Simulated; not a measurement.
## LiBr (Fm-3m): vibrational entropy S against temperature, fitted and tested on a withheld row

System: LiBr (Fm-3m), 1 Li and 1 Br in the cell. Cell as run: a = 3.755, b = 3.755, c = 3.755 Å, angles 60.0, 60.0, 60.0°, 2 atoms. From the study “LiBr (Fm-3m): phonons and vibrational spectra”.

Method: DFT LDA, scalar-relativistic, plane waves, PAW. Settings shared by all rows: cutoff 420 eV, 8×8×8 k-mesh, 4×4×4 q-mesh, fixed occupations. Without the field, the optical modes at Γ form one degenerate level at 196 cm⁻¹. With the macroscopic field of the longitudinal modes the top of the zone-centre spectrum lies at 347 cm⁻¹, against 196 cm⁻¹ without it. These are harmonic frequencies at zero temperature: anharmonic shifts, linewidths and thermal expansion are left out.

Harmonic thermodynamic functions per atom, from the density of states. Interpolated from a 4×4×4 q mesh.

Computed values, one withheld:

```tsv
temperature (K)	vibrational entropy S (J/mol-atom/K)
0	0.00
50	4.17
100	12.49
200	25.80
300	34.99
400	41.83
500	47.24
600	51.69
700	55.48
800	58.78
900	61.69
1000	?
```

Choose a law, fit it, and give the withheld vibrational entropy S (temperature = 1000 K).

**Law.** At high temperature the harmonic entropy is S = 3R [ln(T/θ₀) + 1] + b/T², with kθ₀ the geometric mean of ħω, so S − 3R ln T is a straight line in 1/T² (3R = 24.943 J/(mol K), T in K). Only rows from 300 K up are used. In symbols, S − 3R ln T = c0 + c1 (10⁴/T²), with vibrational entropy S in J/mol-atom/K.

**Fit.** Least squares on 7 rows: the means are 0.0413953 for 10⁴/T² and -107.773 for S − 3R ln T; the sums about the means are Sxx = 0.00744136 and Sxy = 0.0529805. So c1 = Sxy/Sxx = 7.1197 and c0 = -107.773 − c1 × 0.0413953 = -108.068.

```tsv
temperature (K)	10⁴/T²	S − 3R ln T	computed	fit	computed − fit
300	0.11111	-107.2817	34.99	34.995	-0.005
400	0.0625	-107.6175	41.83	41.824	0.006
500	0.04	-107.7735	47.24	47.230	0.010
600	0.027778	-107.8712	51.69	51.691	-0.001
700	0.020408	-107.9262	55.48	55.484	-0.004
800	0.015625	-107.9569	58.78	58.780	0.000
900	0.012346	-107.9849	61.69	61.695	-0.005
```

The intercept is 3R (1 − ln θ₀), so θ₀ = exp(1 − c0/3R) = 207 K, or 144 cm⁻¹.

**Prediction.** At temperature = 1000 K, 10⁴/T² = 0.01, the fit gives S − 3R ln T = -107.9968, so the law predicts 64.306 J/mol-atom/K. The computed value is 64.31 J/mol-atom/K, within one unit of its last digit of the prediction. The row lies beyond the fitted rows, so this is an extrapolation.

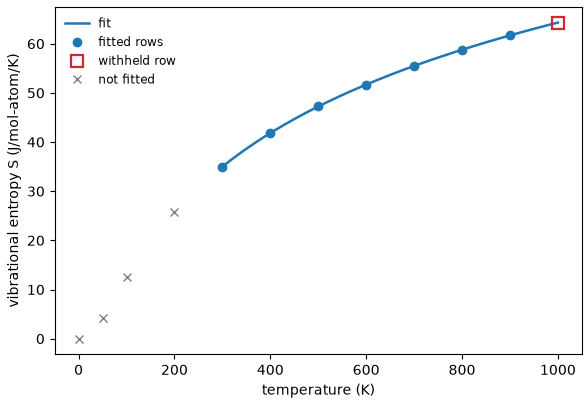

The rows, the fitted law and the withheld row.

Run time: 2.6 min on 4 threads of Arm Neoverse N1, overloaded host (DFPT phonons, LDA, LiBr, 2 atoms, k-mesh 8×8×8, cutoff 420 eV, q-mesh 4×4×4).

[Logs are printed without paths, hosts, clocks, repeated set-up lines and the standing remarks that a program may print on its own settings, such as how far it seeks lower states.]

[Hosts, paths, dates, database ids (printed as entryN), source tags and the programs' standing remarks are cut or masked in the printed files.]
